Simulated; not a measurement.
# BN: a line through an energy map, part 2 of 2

How does the energy of BN (P6_3mc, No. 186; 4 atoms in the cell) vary with strain +e along z and -e/2 along x and y, at amplitude of mode 4 (472 cm⁻¹) = −0.100 Å?

DFT PBE, scalar-relativistic, plane waves, PAW. The steps go on from the part before.

### 7 Grid point (−0.100 Å, 2.33 %)

Contents of input.yaml:

```yaml
crystal:
  lattice:
    - [2.5248600732, 0.0, 0.0]
    - [-1.2624300366, 2.1865929644, 0.0]
    - [0.0, 0.0, 4.3229814624]
  atoms:
    - { symbol: B, position: [0.630100032, 0.3333333333, 0.9998064453] }
    - { symbol: B, position: [0.369899968, 0.6666666667, 0.4998064453] }
    - { symbol: "N", position: [0.7058114102, 0.3333333333, 0.6251935547] }
    - { symbol: "N", position: [0.2941885898, 0.6666666667, 0.1251935547] }
basis:
  ecutwfc: 520.0
kpoints:
  mp_grid: { grid: [12, 12, 6] }
hamiltonian:
  xc: pbe
scf:
  occupations: { method: gaussian, width: 0.05 }
output:
  forces: true
  stress: true
  eigenvalues: true
```

On the command line:

```bash
$ dft run input.yaml --threads 1 --pin off --max-ram 2048MiB --backend cpu --events-out ev --progress --plain --runs-dir out
```

The log of the run, cut to the lines that bear on the results:

```text
Warning: RAYON_NUM_THREADS=1 ignored (pool sized by the plan → 1); use --threads N
[...]
Pseudopotentials: kind: paw
Pseudopotential: B, paw, valence charge 3, recommended cutoff 420 eV (normal), B.paw
Pseudopotential: N, paw, valence charge 5, recommended cutoff 420 eV (normal), N.paw
Functional definition: PBE
[...]
Crystal: 4 atoms, lattice volume = 23.866 Å³
Basis set: ecut = 520 eV, 653 PW (Γ), exchange–correlation on 40×40×72 points (8 copies of the dense FFT grid, shifted against one another)
Bands: 12, of which v1, the nominal top of the filled ones, is band 8 counted from 1 (7 counted from 0)
Symmetry: 2 space group operations
Space group: P21 (ITA 4), of the structure as read, at distance tolerance 2.9e-5 Å
k-points: 296 of 864 (time reversal used)
[...]
SCF iter   1: F=—  HF=-1084.254583 eV  |F-HF|=—  |Δ(HF+E_count)|=         —  Δρ=3.36e-3  dr2=1.30e-3  ethr=1.77e-3  ⟨swp⟩=5.6  Hψ=19360  notcnv=0
[...]
SCF iter   6: F=-1084.255051 eV  HF=-1084.255051 eV  |F-HF|=7.07e-9  |Δ(HF+E_count)|=   6.00e-7  Δρ=7.26e-6  dr2=3.22e-9  ethr=6.25e-10  ⟨swp⟩=5.0  Hψ=16592  notcnv=0
[...]
SCF converged after 6 iterations
Free energy (F): -1084.255051 eV
[...]
E sigma→0 (E₀):  -1084.255051 eV
Fermi energy:    13.710397 eV
[...]
--- Forces (eV/Å), atoms counted from 1 ---
  atom   1  B      0.78590076    -0.03743647     0.08022793
  atom   2  B     -0.78590076     0.03743647     0.08022793
  atom   3  N     -1.13532064    -0.04799578    -0.08022188
  atom   4  N      1.13532064     0.04799578    -0.08022188
[...]
--- Stress (GPa, compression-positive) ---
        9.114741       3.195358       0.000000
        3.195381      11.875346       0.000000
        0.000000       0.000000     -19.415146
  P = ⅓ Tr σ = 0.5250 GPa (5.250 kbar)
--- Band table (eV; the first three rows and the last of 296) ---
  k-point 0: bands = ["-9.1151", "-5.2991", "0.3184", "9.2964", "9.5250", "10.9076", "11.0260", "11.2524", "18.5693", "19.5920", "20.0474", "21.5962"]
[...]
```

Wall time 10 s (1 thread of Intel Xeon Platinum 8259CL at 2.50GHz (Skylake/Cascade Lake), shared host); peak memory 0.47 GiB.

Energy on the map's scale: 0.24 eV.

### 8 The run at (−0.100 Å, 4.67 %)

input.yaml, as its differences from that of step 7:

```diff
@@ -2,5 +2,5 @@
   lattice:
-    - [2.5248600732, 0.0, 0.0]
-    - [-1.2624300366, 2.1865929644, 0.0]
-    - [0.0, 0.0, 4.3229814624]
+    - [2.4949710027, 0.0, 0.0]
+    - [-1.2474855014, 2.16070827, 0.0]
+    - [0.0, 0.0, 4.4218359198]
   atoms:
```

On the command line:

```bash
$ dft run input.yaml --threads 1 --pin off --max-ram 2048MiB --backend cpu --events-out ev --progress --plain --runs-dir out
```

The log of the run, cut to the lines that bear on the results:

```text
Warning: RAYON_NUM_THREADS=1 ignored (pool sized by the plan → 1); use --threads N
[...]
Pseudopotentials: kind: paw
Pseudopotential: B, paw, valence charge 3, recommended cutoff 420 eV (normal), B.paw
Pseudopotential: N, paw, valence charge 5, recommended cutoff 420 eV (normal), N.paw
Functional definition: PBE
[...]
Crystal: 4 atoms, lattice volume = 23.838 Å³
Basis set: ecut = 520 eV, 653 PW (Γ), exchange–correlation on 40×40×72 points (8 copies of the dense FFT grid, shifted against one another)
Bands: 12, of which v1, the nominal top of the filled ones, is band 8 counted from 1 (7 counted from 0)
Symmetry: 2 space group operations
Space group: P21 (ITA 4), of the structure as read, at distance tolerance 2.9e-5 Å
k-points: 296 of 864 (time reversal used)
[...]
SCF iter   1: F=—  HF=-1084.099210 eV  |F-HF|=—  |Δ(HF+E_count)|=         —  Δρ=3.50e-3  dr2=1.39e-3  ethr=1.77e-3  ⟨swp⟩=5.6  Hψ=19433  notcnv=0
[...]
SCF iter   6: F=-1084.099830 eV  HF=-1084.099830 eV  |F-HF|=7.91e-9  |Δ(HF+E_count)|=   7.02e-7  Δρ=7.54e-6  dr2=3.60e-9  ethr=6.25e-10  ⟨swp⟩=5.0  Hψ=16645  notcnv=0
[...]
SCF converged after 6 iterations
Free energy (F): -1084.099830 eV
[...]
E sigma→0 (E₀):  -1084.099830 eV
Fermi energy:    13.708192 eV
[...]
--- Forces (eV/Å), atoms counted from 1 ---
  atom   1  B      0.74797710    -0.03293237     0.23309714
  atom   2  B     -0.74797710     0.03293237     0.23309714
  atom   3  N     -1.10082772    -0.04319595    -0.23309377
  atom   4  N      1.10082772     0.04319595    -0.23309377
[...]
--- Stress (GPa, compression-positive) ---
       21.595564       2.922554       0.000000
        2.922569      24.181321       0.000000
        0.000000       0.000000     -37.513579
  P = ⅓ Tr σ = 2.7544 GPa (27.544 kbar)
--- Band table (eV; the first three rows and the last of 296) ---
  k-point 0: bands = ["-9.1250", "-5.6024", "0.2706", "9.5941", "9.8101", "10.7469", "11.1344", "11.3138", "17.5304", "20.0234", "20.4185", "22.1228"]
[...]
```

It took 9.8 s on 1 thread of Intel Xeon Platinum 8259CL at 2.50GHz (Skylake/Cascade Lake), shared host; peak memory 0.47 GiB.

That is 0.40 eV from the zero.

### 9 Variant: ecutwfc 400 eV, dispersion d3bjatm

input.yaml, as its differences from that of step 8:

```diff
@@ -11,3 +11,3 @@
 basis:
-  ecutwfc: 520.0
+  ecutwfc: "400 eV"
 kpoints:
@@ -16,2 +16,3 @@
   xc: pbe
+  dispersion: d3bjatm
 scf:
@@ -20,3 +21,3 @@
   forces: true
+  eigenvalues: true
   stress: true
-  eigenvalues: true
```

On the command line:

```bash
$ dft run input.yaml --threads 1 --pin off --max-ram 2048MiB --backend cpu --events-out ev --progress --plain --runs-dir out
```

The log of the run, cut to the lines that bear on the results:

```text
Warning: basis.ecutwfc = 400 eV is below the records' recommended 420 eV, and the density's cutoff is lower with it unless basis.ecutrho_ratio is high enough to keep the records' density cutoff: compare with a run at a higher cutoff
Warning: RAYON_NUM_THREADS=1 ignored (pool sized by the plan → 1); use --threads N
[...]
Pseudopotentials: kind: paw
Pseudopotential: B, paw, valence charge 3, recommended cutoff 420 eV (normal), B.paw
Pseudopotential: N, paw, valence charge 5, recommended cutoff 420 eV (normal), N.paw
Functional definition: PBE
[...]
Crystal: 4 atoms, lattice volume = 23.838 Å³
Basis set: ecut = 400 eV, 405 PW (Γ), exchange–correlation on 36×36×60 points (8 copies of the dense FFT grid, shifted against one another)
Bands: 12, of which v1, the nominal top of the filled ones, is band 8 counted from 1 (7 counted from 0)
Symmetry: 2 space group operations
Space group: P21 (ITA 4), of the structure as read, at distance tolerance 2.9e-5 Å
k-points: 296 of 864 (time reversal used)
[...]
SCF iter   1: F=—  HF=-1084.828529 eV  |F-HF|=—  |Δ(HF+E_count)|=         —  Δρ=3.73e-3  dr2=1.63e-3  ethr=1.77e-3  ⟨swp⟩=5.3  Hψ=18798  notcnv=0
[...]
SCF iter   6: F=-1084.829009 eV  HF=-1084.829009 eV  |F-HF|=5.34e-9  |Δ(HF+E_count)|=   5.57e-7  Δρ=5.29e-6  dr2=2.08e-9  ethr=6.25e-10  ⟨swp⟩=5.0  Hψ=16650  notcnv=0
[...]
SCF converged after 6 iterations
Free energy (F): -1084.829009 eV
[...]
E sigma→0 (E₀):  -1084.829009 eV
Fermi energy:    13.709656 eV
[...]
--- Forces (eV/Å), atoms counted from 1 ---
  atom   1  B      0.74855722    -0.03283751     0.24124328
  atom   2  B     -0.74855722     0.03283751     0.24124328
  atom   3  N     -1.10069024    -0.04267137    -0.24124042
  atom   4  N      1.10069024     0.04267137    -0.24124042
[...]
--- Stress (GPa, compression-positive) ---
       16.779857       2.930145       0.000000
        2.930160      19.364647       0.000000
        0.000000       0.000000     -42.096708
  P = ⅓ Tr σ = -1.9841 GPa (-19.841 kbar)
--- Band table (eV; the first three rows and the last of 296) ---
  k-point 0: bands = ["-9.1264", "-5.6043", "0.2706", "9.5948", "9.8112", "10.7504", "11.1357", "11.3160", "17.5305", "20.0230", "20.4182", "22.1211"]
[...]
```

It took 8.6 s on 1 thread of Intel Xeon Platinum 8259CL at 2.50GHz (Skylake/Cascade Lake), shared host; peak memory 0.43 GiB.

| run | ending | energy change | pressure (GPa) | gap (eV) | force (eV/Å) | cycles | time |
| --- | --- | --- | --- | --- | --- | --- | --- |
| step 8 | converged | 0 | 2.8 | 4.79 | 1.13 | 6 | 9.8 s |
| variant | converged | -182.3 meV/atom (offset of the dispersion model) | -2.0 | 4.79 | 1.13 | 6 | 8.6 s |

Changing the cutoff and dispersion term moves the energy by -182.3 meV/atom, and the pressure goes from 2.8 to -2.0 GPa. The log warns that the cutoff is under what these potentials recommend, so the shift holds truncation error.

### 10 Point (−0.100 Å, 7.00 %)

input.yaml, as its differences from that of step 8:

```diff
@@ -2,5 +2,5 @@
   lattice:
-    - [2.4949710027, 0.0, 0.0]
-    - [-1.2474855014, 2.16070827, 0.0]
-    - [0.0, 0.0, 4.4218359198]
+    - [2.4652096632, 0.0, 0.0]
+    - [-1.2326048316, 2.134934194, 0.0]
+    - [0.0, 0.0, 4.5202679222]
   atoms:
```

On the command line:

```bash
$ dft run input.yaml --threads 1 --pin off --max-ram 2048MiB --backend cpu --events-out ev --progress --plain --runs-dir out
```

The log of the run, cut to the lines that bear on the results:

```text
[...]
SCF converged after 6 iterations
Free energy (F): -1083.845189 eV
[...]
E sigma→0 (E₀):  -1083.845189 eV
Fermi energy:    13.734463 eV
[...]
--- Forces (eV/Å), atoms counted from 1 ---
  atom   1  B      0.70535989    -0.02919320     0.45810640
  atom   2  B     -0.70535989     0.02919320     0.45810640
  atom   3  N     -1.05912532    -0.03921704    -0.45810592
  atom   4  N      1.05912532     0.03921704    -0.45810592
[...]
--- Stress (GPa, compression-positive) ---
       35.019538       2.668602       0.000000
        2.668610      37.427009      -0.000000
        0.000000      -0.000000     -53.585927
  P = ⅓ Tr σ = 6.2869 GPa (62.869 kbar)
--- Band table (eV; the first three rows and the last of 296) ---
  k-point 0: bands = ["-9.1398", "-5.8953", "0.2363", "9.9029", "10.1060", "10.5567", "11.2721", "11.4119", "16.5597", "20.4619", "20.8003", "22.5168"]
[...]
```

Run time: 8.9 s. Hardware: 1 thread of Intel Xeon Platinum 8259CL at 2.50GHz (Skylake/Cascade Lake), shared host; peak memory 0.47 GiB.

On the map this point reads 0.65 eV.

### 11 The line in numbers

What follows sums up all 2 parts.

```
strain +e along z and -e/2 along x and y (%)  step  energy (eV)  slope (eV per %)  pressure (GPa)  band gap on the k-mesh (eV)  largest force on an atom (eV/Å)
                                       −7.00     3         0.76             −0.17             6.7                         5.27                            1.267
                                       −4.67     4         0.44             −0.11             2.6                         5.20                            1.188
                                       −2.33     5         0.26             −0.05             0.4                         5.12                            1.173
                                        0.00     6         0.19              0.00            −0.3                         5.03                            1.161
                                        2.33     7         0.24              0.04             0.5                         4.92                            1.139
                                        4.67     8         0.40              0.09             2.8                         4.79                            1.126
                                        7.00    10         0.65              0.13             6.3                         4.65                            1.155
```

Energies count from the relaxed high-symmetry cell. Slopes come from the forces (and the stress, where the cell changes), not from differences of energies.

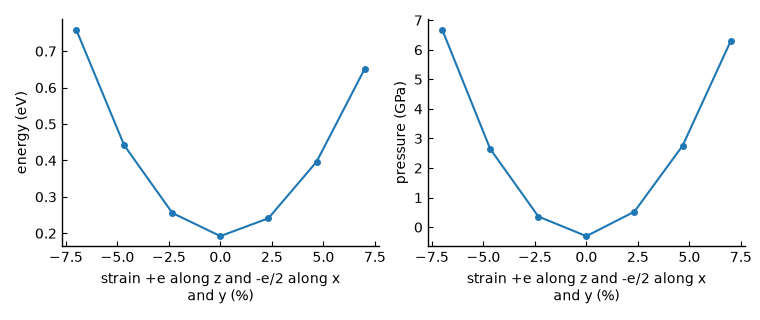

Energy and pressure along the line.

| run | outcome |
| --- | --- |
| step 9, run with ecutwfc 400 eV, dispersion d3bjatm (against step 8) | -182.3 meV/atom; the pressure goes from 2.8 to -2.0 GPa |

Along the line the energy is lowest at 0.00 %, 0.19 eV from the zero. Energies and slopes round the minimum, fitted together, put the minimum at 0.128 %, with a curvature of about 0.021 eV per %². The highest point computed, at −7.00 %, lies 0.57 eV above the lowest. This is one cut through a surface in two coordinates; the map's lowest point lies off it. With the other coordinates free, the energies away from the reference would be the same or lower.

These are semilocal Kohn-Sham gaps, which aren't the measured quantity. Such gaps usually fall short of the measured ones.
